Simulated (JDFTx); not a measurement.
```
Cd
1.0
     2.97887    0.00000    0.00000
    -1.48944    2.57978    0.00000
     0.00000    0.00000    5.61765
Cd
2
Cartesian
  1.4894 0.8599 4.2132
  0.0000 1.7199 1.4044
```

Space group P6₃/mmc; computed pressure about 3 GPa in this cell.

Level of theory: Kohn-Sham DFT of a periodic cell, PBE, PseudoDojo-SR-PBE-0.4.1-standard (JDFTx 1.7.0 (patched build)).

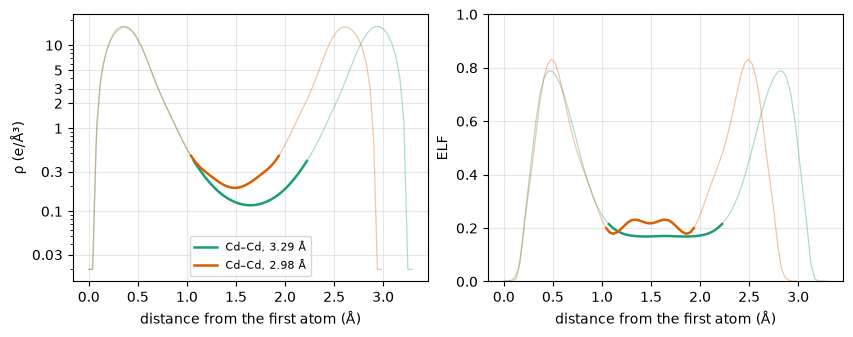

Cd. Valence electron density and electron localisation function along straight lines between neighbouring atoms. Thin, pale parts lie inside the atomic spheres.

Core electrons are replaced by pseudopotentials, and the valence fields are smoothed inside the atomic spheres.

Question: Compare the contacts.

Answer: Cd–Cd (3.29 Å): ρ at the midpoint is about 0.12 e/Å³; the ELF is about 0.15 at the midpoint; no localised pair shows between them.
Cd–Cd (2.98 Å): the density is about 0.19 e/Å³ at the midpoint; the ELF is about 0.20 at the midpoint; no shared electron pair shows on this line.

Cost: the PBE single point behind this (2 atoms in its input) took 44 s on one thread of Intel Xeon Platinum 8488C (Sapphire Rapids). Command: `jdftx -c 1 -i Cd.in -o Cd.out`. The host was shared with other jobs.
